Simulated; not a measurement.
# Ionisation of As: one atom, several choices of functional

How much does the choice of functional matter for taking an electron from As? Both As ([Ar] 3d10 4s2 4p3) and As⁺ ([Ar] 3d10 4s2 4p2) are run for each choice.

Method: scalar-relativistic Kohn-Sham, spin-polarised, spherical densities, finite nucleus; open shells are filled with parallel spins first. Code: a radial shooting solver on a logarithmic mesh, Libxc functionals.

**1. What is computed**

| Property | Result |
| --- | --- |
| element | arsenic (Z = 33) |
| charge | 0 |
| electrons | 33 |
| configuration | [Ar] 3d10 4s2 4p3 |
| ion | As⁺, [Ar] 3d10 4s2 4p2 |
| choices | revPBE; PBE; PBEsol; BLYP; TASK exchange with Perdew-Wang LDA correlation |

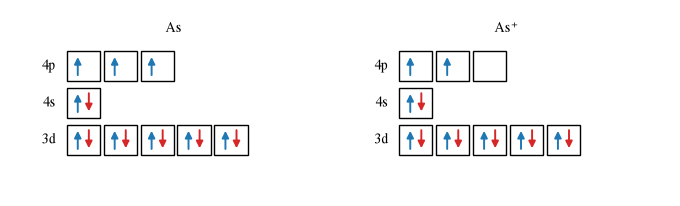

The shells outside the core, filled by Hund's rule for the drawing.

**2. revPBE: As**

The run's settings:

```text
Z 33
configuration [Ar] 3d10 4s2 4p3
relativity scalar-relativistic
functional pbe_r,pbe
spin polarised
nucleus finite rms 4.0968 fm
c 137.035999084
```

**3. revPBE: As⁺**

The run's settings:

```text
Z 33
configuration [Ar] 3d10 4s2 4p2
relativity scalar-relativistic
functional pbe_r,pbe
spin polarised
nucleus finite rms 4.0968 fm
c 137.035999084
```

**4. PBE: As**

The run's settings:

```text
Z 33
configuration [Ar] 3d10 4s2 4p3
relativity scalar-relativistic
functional pbe,pbe
spin polarised
nucleus finite rms 4.0968 fm
c 137.035999084
```

**5. PBE: As⁺**

The run's settings:

```text
Z 33
configuration [Ar] 3d10 4s2 4p2
relativity scalar-relativistic
functional pbe,pbe
spin polarised
nucleus finite rms 4.0968 fm
c 137.035999084
```

**6. PBEsol: As**

The run's settings:

```text
Z 33
configuration [Ar] 3d10 4s2 4p3
relativity scalar-relativistic
functional pbe_sol,pbe_sol
spin polarised
nucleus finite rms 4.0968 fm
c 137.035999084
```

**7. PBEsol: As⁺**

Input: that of step 6 with these lines changed.

```diff
@@ -1,3 +1,3 @@
 Z 33
-configuration [Ar] 3d10 4s2 4p3
+configuration [Ar] 3d10 4s2 4p2
 relativity scalar-relativistic
```

**8. BLYP: As**

The run's settings:

```text
Z 33
configuration [Ar] 3d10 4s2 4p3
relativity scalar-relativistic
functional b88,lyp
spin polarised
nucleus finite rms 4.0968 fm
c 137.035999084
```

**9. BLYP: As⁺**

The run's settings:

```text
Z 33
configuration [Ar] 3d10 4s2 4p2
relativity scalar-relativistic
functional b88,lyp
spin polarised
nucleus finite rms 4.0968 fm
c 137.035999084
```

**10. TASK exchange with Perdew-Wang LDA correlation: As**

The run's settings:

```text
Z 33
configuration [Ar] 3d10 4s2 4p3
relativity scalar-relativistic
functional task,pw
spin polarised
nucleus finite rms 4.0968 fm
c 137.035999084
```

**11. TASK exchange with Perdew-Wang LDA correlation: As⁺**

The run's settings:

```text
Z 33
configuration [Ar] 3d10 4s2 4p2
relativity scalar-relativistic
functional task,pw
spin polarised
nucleus finite rms 4.0968 fm
c 137.035999084
```

What does the calculation give? Wanted: for each run, functional; E(As); Δ-SCF; −ε(HOMO); <r> HOMO; error.

As calculated:

```csv
functional,E(As) (hartree),Δ-SCF (eV),−ε(HOMO) (eV),<r> HOMO (bohr),error (eV)
revPBE,-2261.02135,9.879,5.899,2.508,+0.09
PBE,-2260.85402,9.900,5.920,2.511,+0.11
PBEsol,-2259.25403,9.896,5.909,2.505,+0.11
BLYP,-2261.25531,9.602,5.600,2.518,-0.19
TASK exchange with Perdew-Wang LDA correlation,-2260.57035,10.562,6.591,2.448,+0.77
```

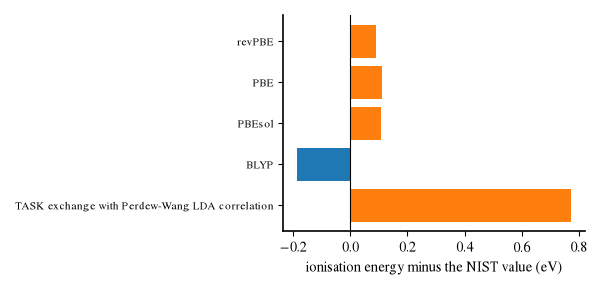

Each choice against the tabulated value.

**Reading.** The NIST Atomic Spectra Database lists 9.789 eV (measured). Nearest is revPBE (+0.09 eV off), farthest TASK exchange with Perdew-Wang LDA correlation (+0.77 eV). The ionisation energies span 0.96 eV, the total energies of As 54.5 eV: most of the change in the total cancels in the difference. Open shells are spherical and high-spin; term and fine-structure splittings are not resolved.

**Sources of the measured values.**

NIST Atomic Spectra Database reports: ionisation energy of As 9.78855 eV.

Run times: 10 timed runs behind this took 0.18 to 0.35 s of wall time each (median 0.21 s), on one thread (processor not recorded).
